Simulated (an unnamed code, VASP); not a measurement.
# CsCdCl3 in two plane-wave programs

Aim: how closely do two programs agree when they are given the same cell, functional and k mesh? The cell is a member of a volume series, scaled by 0.985 from a relaxed one, so a pressure remains.

Main program and level: unnamed code; plane waves, with VASP 6.6.1 beside it; single point at LDA and single point at r2SCAN.

### Step 1. Set-up

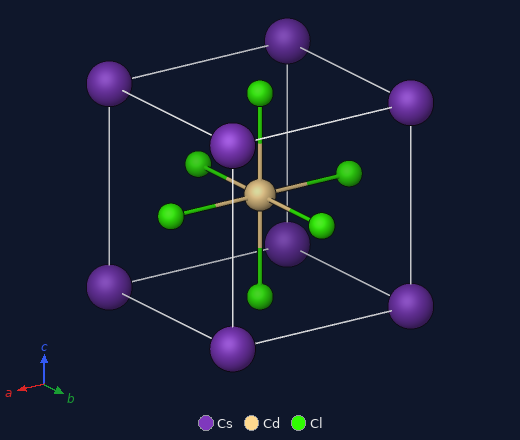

Start, viewed from a free direction; caesium purple, cadmium orange, chlorine green. Some periodic images of atoms are drawn too.

### Step 2. The unnamed code: single point, LDA

The unnamed code runs on its default PAW (the set named soft_2) files.

With cell and atoms fixed, the geometry can't cause a difference; cores, projectors, grids and the points listed under the comparison can.

The input, input.yaml:

```yaml
crystal:
  lattice:
    - [5.0984019, 0.0, 0.0]
    - [0.0, 5.0984019, 0.0]
    - [0.0, 0.0, 5.0984019]
  atoms:
    - { symbol: Cs, position: [0.0, 0.0, 0.0] }
    - { symbol: Cd, position: [0.5, 0.5, 0.5] }
    - { symbol: Cl, position: [0.5, 0.5, 0.0] }
    - { symbol: Cl, position: [0.5, 0.0, 0.5] }
    - { symbol: Cl, position: [0.0, 0.5, 0.5] }
hamiltonian:
  xc: lda
  pseudopotentials: { kind: paw }
kpoints:
  mp_grid: { grid: [4, 4, 4] }
scf:
  occupations: { method: gaussian, width: 0.03 }
  n_extra_bands: 5
output:
  forces: true
  stress: true
  eigenvalues: true
```

Command:

```console
$ dft run input.yaml --threads 2 --pin off --max-ram 4608MiB --backend cpu --events-out ev --progress --plain --runs-dir out
```

Numbers of over 12 decimals in the logs are rounded to 6 here.

Output:

```text
scf.n_extra_bands = 5 over 25 filled bands (N_el = 50.0): the run solves 30 bands
Engine: dft, aarch64-unknown-linux-gnu
Pseudopotentials: kind: paw
Pseudopotential: Cs, paw, valence charge 9, recommended cutoff 420 eV (normal), Cs.paw
Pseudopotential: Cd, paw, valence charge 20, recommended cutoff 420 eV (normal), Cd.paw
Pseudopotential: Cl, paw, valence charge 7, recommended cutoff 420 eV (normal), Cl.paw
Functional definition: SPW92
  exchange = slater_x
  correlation = pw_c
Crystal: 5 atoms, lattice volume = 132.526 Å³
Basis set: ecut = 420 eV, 2553 PW (Γ)
Bands: 30, of which v1, the nominal top of the filled ones, is band 25 counted from 1 (24 counted from 0)
Symmetry: 48 space group operations
Space group: Pm-3m (ITA 221), of the structure as read, at distance tolerance 5.1e-5 Å
k-points: 10 of 64
Non-local potential: Cs, projectors of the file, l = 0: 3, l = 1: 2, l = 2: 2, l = 3: 2
Non-local potential: Cd, projectors of the file, l = 0: 3, l = 1: 2, l = 2: 2, l = 3: 1
Non-local potential: Cl, projectors of the file, l = 0: 2, l = 1: 2, l = 2: 2
PAW form: soft (Blöchl's): semilocal exchange-correlation on the pseudo side does not see the compensation charge
PAW frozen core: Cs, regenerated for the run's functional, and the local potential with it (the file was generated under x = pbe(κ = 0.804, μ = 0.219515), c = pbe(β = 0.066725))
PAW frozen core: Cd, regenerated for the run's functional, and the local potential with it (the file was generated under x = pbe(κ = 0.804, μ = 0.219515), c = pbe(β = 0.066725))
PAW frozen core: Cl, regenerated for the run's functional, and the local potential with it (the file was generated under x = pbe(κ = 0.804, μ = 0.219515), c = pbe(β = 0.066725))
PAW one-centre angular grid: Cs, 194 points (default); XC on 64 Gauss nodes
PAW one-centre angular grid: Cd, 590 points (default); XC on 64 Gauss nodes
PAW one-centre angular grid: Cl, 110 points (default); XC on 64 Gauss nodes
Initial density: superposition of atomic densities (neutral atoms: chi_scale 0, normalization atom), corrected by the library's trained network
Initial wavefunctions: pseudopotential atomic-orbital guess
Functional: x = slater, c = lda
SCF iter   1: F=—  HF=-16762.491094 eV  |F-HF|=—  |Δ(HF+E_count)|=         —  Δρ=7.50e-3  dr2=6.78e-2  ethr=1.77e-3  ⟨swp⟩=8.0  Hψ=1402  notcnv=0
preconditioner: auto → Resta (q_TF=auto, 2.319 Å⁻¹)  ε∞=3.7  [insulator: Δε(μ)=1.489 eV  Ē_g=12.629 eV  σ=0.030 eV  W_gap=1.00  n_scr=26 (ndim 8)  ℏωp=20.9 eV  f_vac=0.029  D(μ)=0.00/eV (n_scr^D=0)  ε∞_Penn≈3.7]
SCF iter   2: F=—  HF=-16762.471816 eV  |F-HF|=—  |Δ(HF+E_count)|=   1.93e-2  Δρ=3.43e-3  dr2=1.30e-2  ethr=1.36e-4  ⟨swp⟩=2.4  Hψ=623  notcnv=0  defer=9
SCF iter   3: F=—  HF=-16762.468152 eV  |F-HF|=—  |Δ(HF+E_count)|=   3.66e-3  Δρ=8.18e-4  dr2=5.96e-4  ethr=2.60e-5  ⟨swp⟩=2.0  Hψ=403  notcnv=0  defer=10
SCF iter   4: F=—  HF=-16762.468096 eV  |F-HF|=—  |Δ(HF+E_count)|=   5.61e-5  Δρ=1.94e-4  dr2=4.78e-5  ethr=1.19e-6  ⟨swp⟩=2.4  Hψ=492  notcnv=0  defer=10
SCF iter   5: F=—  HF=-16762.468094 eV  |F-HF|=—  |Δ(HF+E_count)|=   2.41e-6  Δρ=5.13e-5  dr2=3.76e-6  ethr=9.57e-8  ⟨swp⟩=2.1  Hψ=517  notcnv=0  defer=10
SCF iter   6: F=—  HF=-16762.468096 eV  |F-HF|=—  |Δ(HF+E_count)|=   1.88e-6  Δρ=8.46e-6  dr2=1.84e-7  ethr=7.52e-9  ⟨swp⟩=3.0  Hψ=538  notcnv=0  defer=10
SCF iter   7: F=-16762.468096 eV  HF=-16762.468096 eV  |F-HF|=1.52e-9  |Δ(HF+E_count)|=   2.03e-8  Δρ=1.82e-6  dr2=7.39e-9  ethr=2.00e-10  ⟨swp⟩=8.9  Hψ=1265  notcnv=0
SCF 1 converged in 7 iterations: F = -16762.468096 eV  dr2 = 7.39e-9
  greatest PAW one-centre occupation: 1.000 electrons in one spin orbital (limit 2), on the Cd atom at site 1 (counted from 0), in its partial waves of l = 0
SCF converged after 7 iterations
Free energy (F): -16762.468096 eV
Harris-Foulkes:  -16762.468096 eV  (|F-HF|=1.52e-9)
Internal energy: -16762.468096 eV  (E = F + TS)
E sigma→0 (E₀):  -16762.468096 eV
Fermi energy:    5.302046 eV
--- Per-component energies (eV) ---
  E_band       = -599.170797
  E_kinetic    = 1133.504744
  E_local      = -5533.479828  (includes V_loc(G=0)·N_el)
  E_nonlocal   = 166.193047
  E_hartree    = 2454.925127
  E_xc         = -667.032445
  E_vxc        = -713.627780  (∫ρ·V_xc dr)
  E_paw        = -10727.658155  (= ΣΔE_a)
  E_vpaw       = -561.615294  (= ΣTr[D̂ρ^β])
  E_aug_tail   = 0.000306  (compensation charges beyond the density's cutoff)
  E_ewald      = -3590.529491
  E_core_change = 1.608600  (= ΣΔE_core)
  E_smearing   = -0.000000  (= −TS)
  E_closure    = 0.000000  (closes the sum)
  Σ components = -16762.468096   (vs F -16762.468096, Δ=0.00e0)
--- Forces (eV/Å), atoms counted from 1 ---
  atom   1  Cs    -0.00000000     0.00000000     0.00000000
  atom   2  Cd     0.00000000    -0.00000000    -0.00000000
  atom   3  Cl    -0.00000000     0.00000000     0.00000000
  atom   4  Cl    -0.00000000    -0.00000000     0.00000000
  atom   5  Cl     0.00000000    -0.00000000     0.00000000
  max |Σ_I F_I| component: 2.42e-28 eV/Å
--- Stress (GPa, compression-positive) ---
        0.379341      -0.000000       0.000000
       -0.000000       0.379341       0.000000
       -0.000000       0.000000       0.379341
  P = ⅓ Tr σ = 0.3793 GPa (3.793 kbar)
--- Band table (eV; the first three rows and the last of 10) ---
  k-point 0: bands = [... 21 lower, 3.3443, 3.7469, 3.7469, 3.7469, 6.1029, 10.0457, 10.1683, 10.1683, ... 1 higher]
  k-point 1: bands = [... 21 lower, 3.3086, 3.3086, 3.6350, 3.6350, 7.3373, 10.6766, 10.8068, 10.9796, ... 1 higher]
  k-point 2: bands = [... 21 lower, 3.3917, 3.3917, 3.4202, 3.4202, 9.0047, 11.4257, 11.6319, 12.0865, ... 1 higher]
  k-point 9: bands = [... 21 lower, 4.0612, 4.0612, 4.5008, 4.5008, 10.0759, 10.0759, 10.0759, 11.6914, ... 1 higher]
```

Run time: 2.9 s. Hardware: 2 threads of Arm Neoverse N1, shared host; peak memory 0.37 GiB.

The column dr2 measures how far the density is from self-consistency, as an energy; F and HF (Harris–Foulkes) agree once it is small.

The run ends at a pressure of 0.38 GPa.

### Step 3. VASP: single point, LDA

The same cell, functional (in two slightly different forms), mesh and smearing now go to VASP, with its own data sets and cutoff.

Lines of VASP's logs that name or quote its potential files are left out.

The input asks for a relaxation, which ended at its first step since no free force or stress exceeded the threshold; so it serves as a single point.

The input, INCAR:

```
SYSTEM = CsCdCl3
PREC = Accurate
ENCUT = 500
EDIFF = 1E-06
NELM = 100
ISMEAR = 0
SIGMA = 0.03
LREAL = .FALSE.
ALGO = Normal
GGA = CA
NBANDS = 27
LORBIT = 11
LWAVE = .FALSE.
LCHARG = .FALSE.
KPAR = 8
IBRION = 2
NSW = 30
ISIF = 4
EDIFFG = -0.01
```

The input, POSCAR:

```
CsCdCl3
1.0
    5.0984019007      0.0000000000      0.0000000000
    0.0000000000      5.0984019007      0.0000000000
    0.0000000000      0.0000000000      5.0984019007
Cs Cd Cl
1 1 3
Direct
    0.0000000000      0.0000000000      0.0000000000
    0.5000000000      0.5000000000      0.5000000000
    0.5000000000      0.5000000000      0.0000000000
    0.5000000000      0.0000000000      0.5000000000
    0.0000000000      0.5000000000      0.5000000000
```

The input, KPOINTS:

```
Automatic mesh
0
Gamma
4 4 4
0 0 0
```

Potentials, in the order of the species: Cs_sv, Cd and Cl (LDA family, release 64).

Command:

```console
$ mpirun -np 8 vasp_std
```

Output:

```text
[banner, memory and clock lines left out]
running    8 mpi-ranks, on    1 nodes
 distrk:  each k-point on    1 cores,    8 groups
 distr:  one band on    1 cores,    1 groups

 POSCAR found type information on POSCAR CsCdCl
 POSCAR found :  3 types and       5 ions
|                                                                             |
|           W    W    AA    RRRRR   N    N  II  N    N   GGGG   !!!           |
|           W    W   A  A   R    R  NN   N  II  NN   N  G    G  !!!           |
|           W    W  A    A  R    R  N N  N  II  N N  N  G       !!!           |
|           W WW W  AAAAAA  RRRRR   N  N N  II  N  N N  G  GGG   !            |
|           WW  WW  A    A  R   R   N   NN  II  N   NN  G    G                |
|           W    W  A    A  R    R  N    N  II  N    N   GGGG   !!!           |
|                                                                             |
|     For optimal performance we recommend to set                             |
|       NCORE = 2 up to number-of-cores-per-socket                            |
|     NCORE specifies how many cores store one orbital (NPAR=cpu/NCORE).      |
|     This setting can greatly improve the performance of VASP for DFT.       |
|     The default, NCORE=1 might be grossly inefficient on modern             |
|     multi-core architectures or massively parallel machines. Do your        |
|     Unfortunately you need to use the default for GW and RPA                |
|     calculations (for HF NCORE is supported but not extensively tested      |
|     yet).                                                                   |
|                                                                             |

 LDA part: xc-table for (Slater(with rela. corr.)+CA(PZ))
 , standard interpolation
 POSCAR, INCAR and KPOINTS ok, starting setup
 FFT: planning ... GRIDC
 FFT: planning ... GRID_SOFT
 FFT: planning ... GRID
 WAVECAR not read
 entering main loop
       N       E                     dE             d eps       ncg     rms          rms(c)
DAV:   1     0.296074853590E+03    0.29607E+03   -0.19775E+04   540   0.137E+03
DAV:   2     0.389735939479E+01   -0.29218E+03   -0.28638E+03   661   0.289E+02
DAV:   3    -0.175305567066E+02   -0.21428E+02   -0.21370E+02   626   0.824E+01
DAV:   4    -0.177993218810E+02   -0.26877E+00   -0.26858E+00   690   0.102E+01
DAV:   5    -0.178027234312E+02   -0.34016E-02   -0.34011E-02   662   0.114E+00    0.991E+00
DAV:   6    -0.169561490024E+02    0.84657E+00   -0.17652E+00   681   0.152E+01    0.805E+00
DAV:   7    -0.168434406073E+02    0.11271E+00   -0.64477E-01   634   0.633E+00    0.382E+00
DAV:   8    -0.168369575692E+02    0.64830E-02   -0.18612E-01   636   0.394E+00    0.810E-01
DAV:   9    -0.168343569859E+02    0.26006E-02   -0.28192E-02   644   0.194E+00    0.317E-01
DAV:  10    -0.168340024269E+02    0.35456E-03   -0.32383E-03   685   0.516E-01    0.562E-02
DAV:  11    -0.168340195461E+02   -0.17119E-04   -0.14622E-04   617   0.808E-02    0.242E-02
DAV:  12    -0.168340163143E+02    0.32318E-05   -0.19512E-05   701   0.340E-02    0.647E-03
DAV:  13    -0.168340163507E+02   -0.36357E-07   -0.11171E-06   464   0.910E-03
   1 F= -.16834016E+02 E0= -.16834016E+02  d E =-.168340E+02
 curvature:   0.00 expect dE= 0.000E+00 dE for cont linesearch  0.000E+00
 trial: gam= 0.00000 g(F)=  0.000E+00 g(S)=  0.175E-33 ort = 0.000E+00 (trialstep = 0.100E+01)
 search vector abs. value=  0.100E-09
 reached required accuracy - stopping structural energy minimisation
```

From OUTCAR (step 3):

```text
ion  position               nearest neighbor table
   1  0.000  0.000  0.000-
   2  0.500  0.500  0.500-   3 2.55   4 2.55   5 2.55   3 2.55   4 2.55   5 2.55
   3  0.500  0.500  0.000-   2 2.55   2 2.55
   4  0.500  0.000  0.500-   2 2.55   2 2.55
   5  0.000  0.500  0.500-   2 2.55   2 2.55

  LATTYP: Found a simple cubic cell.
 ALAT       =     5.0984019007

 Subroutine GETGRP returns: Found 48 space group operations
 (whereof 48 operations were pure point group operations)

The static configuration has the point symmetry O_h .

 Found     10 irreducible k-points:

   k-points           NKPTS =     10   k-points in BZ     NKDIM =     10   number of bands    NBANDS=     27

   dimension x,y,z NGX =    40 NGY =   40 NGZ =   40
   dimension x,y,z NGXF=    80 NGYF=   80 NGZF=   80

   ENCUT  =  500.0 eV  36.75 Ry    6.06 a.u.   9.30  9.30  9.30*2*pi/ulx,y,z

   NELECT =      42.0000    total number of electrons

 k-points in reciprocal lattice and weights: Automatic mesh
   0.00000000  0.00000000  0.00000000       0.016
   0.25000000  0.00000000  0.00000000       0.094
   0.50000000  0.00000000  0.00000000       0.047
   0.25000000  0.25000000  0.00000000       0.188
   0.50000000  0.25000000  0.00000000       0.188
   0.50000000  0.50000000  0.00000000       0.047
   0.25000000  0.25000000  0.25000000       0.125
   0.50000000  0.25000000  0.25000000       0.188
   0.50000000  0.50000000  0.25000000       0.094
   0.50000000  0.50000000  0.50000000       0.016

 average (electrostatic) potential at core
       1 -47.0396       2 -40.1323       3 -97.2007       4 -97.2007       5 -97.2007

 E-fermi :   0.6229

 k-point     1 :       0.0000    0.0000    0.0000
  band No.  band energies     occupation
    ...
     17      -0.6770      2.00000
     18      -0.6770      2.00000
     19      -0.2700      2.00000
     20      -0.2700      2.00000
     21      -0.2700      2.00000
     22       2.1075      0.00000
     23       6.0335      0.00000
     24       6.1374      0.00000
     25       6.1374      0.00000
     26       7.4723      0.00000
    ...

 k-point     2 :       0.2500    0.0000    0.0000
  band No.  band energies     occupation
    ...
     17      -0.8140      2.00000
     18      -0.7152      2.00000
     19      -0.7152      2.00000
     20      -0.3845      2.00000
     21      -0.3845      2.00000
     22       3.3423      0.00000
     23       6.6557      0.00000
     24       6.7796      0.00000
     25       6.9680      0.00000
     26       7.7048      0.00000
    ...

 k-point     3 :       0.5000    0.0000    0.0000
  band No.  band energies     occupation
    ...
     17      -0.9408      2.00000
     18      -0.6351      2.00000
     19      -0.6351      2.00000
     20      -0.6009      2.00000
     21      -0.6009      2.00000
     22       5.0088      0.00000
     23       7.4012      0.00000
     24       7.5985      0.00000
     25       8.0649      0.00000
     26       8.4804      0.00000
    ...

  Total        0.5493399      0.5493399      0.5493399     -0.0000000     -0.0000000      0.0000000
  in kB        6.6412450      6.6412450      6.6412450     -0.0000000     -0.0000000      0.0000000
  external PRESSURE =       6.6412450 kB  Pullay stress =       0.0000000 kB

  energy-cutoff  :      500.00
  volume of cell :      132.53
      direct lattice vectors                 reciprocal lattice vectors
     5.098401901  0.000000000  0.000000000     0.196139892  0.000000000  0.000000000
     0.000000000  5.098401901  0.000000000     0.000000000  0.196139892  0.000000000
     0.000000000  0.000000000  5.098401901     0.000000000  0.000000000  0.196139892

 POSITION                                       TOTAL-FORCE (eV/Angst)
 -----------------------------------------------------------------------------------
      0.00000      0.00000      0.00000         0.000000      0.000000      0.000000
      2.54920      2.54920      2.54920         0.000000      0.000000      0.000000
      2.54920      2.54920      0.00000         0.000000      0.000000      0.000000
      2.54920      0.00000      2.54920         0.000000      0.000000      0.000000
      0.00000      2.54920      2.54920         0.000000      0.000000      0.000000
 -----------------------------------------------------------------------------------
    total drift:                                0.000000      0.000000     -0.000000

  FREE ENERGIE OF THE ION-ELECTRON SYSTEM (eV)
  ---------------------------------------------------
  free  energy   TOTEN  =       -16.8340163507 eV

  energy  without entropy=      -16.8340163507  energy(sigma->0) =      -16.83401635

 reached required accuracy - stopping structural energy minimisation

 total charge
# of ion       s       p       d       tot
------------------------------------------
    1        1.828   4.686   0.031   6.545
    2        0.356   0.287   9.618  10.261
    3        1.592   3.525   0.000   5.117
    4        1.592   3.525   0.000   5.117
    5        1.592   3.525   0.000   5.117
--------------------------------------------------
tot          6.960  15.547   9.649  32.156

[... 3 further parts left out ...]
```

### Step 4. Comparison

Known differences besides the PAW data sets themselves: the two LDA forms differ slightly; the data sets hold 50 valence electrons in the unnamed code (default PAW (the set named soft_2) files) and 42 in VASP; the cutoff is 420 eV in the unnamed code and 500 eV in VASP; the unnamed code makes its cores anew for this functional, VASP keeps those of its LDA data sets. Total energies have different zeros and are not compared.

The two programs side by side:

| quantity | unnamed code | VASP | difference |
| --- | --- | --- | --- |
| pressure (GPa) | 0.38 | 0.66 | -0.28 |
| gap on the k mesh (eV) | 1.602 | 1.631 | -0.029 |

### Step 5. Looking for the cause

An all-electron run, which needs no data sets, serves as referee.

| run | difference in gap on the k mesh (eV) |
| --- | --- |
| as above | -0.029 |
| unnamed code's all-electron LAPW method | -0.032 |

The further unnamed-code run took 23 s on 2 threads of Arm Neoverse N1, shared host.

### Step 6. The unnamed code: single point, r2SCAN

With cell and atoms fixed, the geometry can't cause a difference; cores, projectors, grids and the points listed under the comparison can. The cell compared in this pair holds 143.59 Å³, against 132.53 Å³ for the pair before.

The cell is a member of a volume series, scaled by 0.985 from a relaxed one, so a pressure remains.

input.yaml, the sections that differ from step 2:

```yaml
crystal:
  lattice:
    - [5.23647756, 0.0, 0.0]
    - [0.0, 5.23647756, 0.0]
    - [0.0, 0.0, 5.23647756]
  atoms:
    - { symbol: Cs, position: [0.0, 0.0, 0.0] }
    - { symbol: Cd, position: [0.5, 0.5, 0.5] }
    - { symbol: Cl, position: [0.5, 0.5, 0.0] }
    - { symbol: Cl, position: [0.5, 0.0, 0.5] }
    - { symbol: Cl, position: [0.0, 0.5, 0.5] }
hamiltonian:
  xc: r2scan
  pseudopotentials: { kind: paw }
# kpoints, scf, output: as in step 2
```

Command:

```console
$ dft run input.yaml --threads 2 --pin off --max-ram 4608MiB --backend cpu --events-out ev --progress --plain --runs-dir out
```

Output:

```text
[...]
Crystal: 5 atoms, lattice volume = 143.588 Å³
Basis set: ecut = 500 eV, 3743 PW (Γ), exchange–correlation on 160×160×160 points (64 copies of the dense FFT grid, shifted against one another)
Bands: 30, of which v1, the nominal top of the filled ones, is band 25 counted from 1 (24 counted from 0)
Symmetry: 48 space group operations
[...]
k-points: 10 of 64
[...]
k-point 0: bands = [... 21 lower, 2.4574, 2.7667, 2.7667, 2.7667, 5.8122, 9.9989, 10.0941, 10.0941, ... 1 higher]
  k-point 1: bands = [... 21 lower, 2.4217, 2.4217, 2.6744, 2.6744, 6.8844, 10.5525, 10.6530, 10.8463, ... 1 higher]
  k-point 2: bands = [... 21 lower, 2.4522, 2.4522, 2.5232, 2.5232, 8.3299, 11.2146, 11.3673, 11.9445, ... 1 higher]
  k-point 9: bands = [... 21 lower, 3.0744, 3.0744, 3.3061, 3.3061, 9.9711, 9.9711, 9.9711, 11.7058, ... 1 higher]
[key lines of the parts left out:]
SCF converged after 6 iterations
Free energy (F): -17213.632265 eV
Fermi energy:    4.559240 eV
P = ⅓ Tr σ = 0.4479 GPa (4.479 kbar)
```

It took 7.7 s on 2 threads; peak memory 0.67 GiB; 15 s of CPU time.

The run ends at a pressure of 0.45 GPa.

(Continued in part 2 of 2.)

[Lines on the potential files, build, host, timing and source positions are cut from VASP's logs without a mark.]

[Logs are printed without paths, hosts, clocks, repeated set-up lines and the standing remarks that a program may print on its own settings, such as how far it seeks lower states.]

[Hosts, paths, dates, database ids (printed as entryN), source tags and the programs' standing remarks are cut or masked in the printed files.]
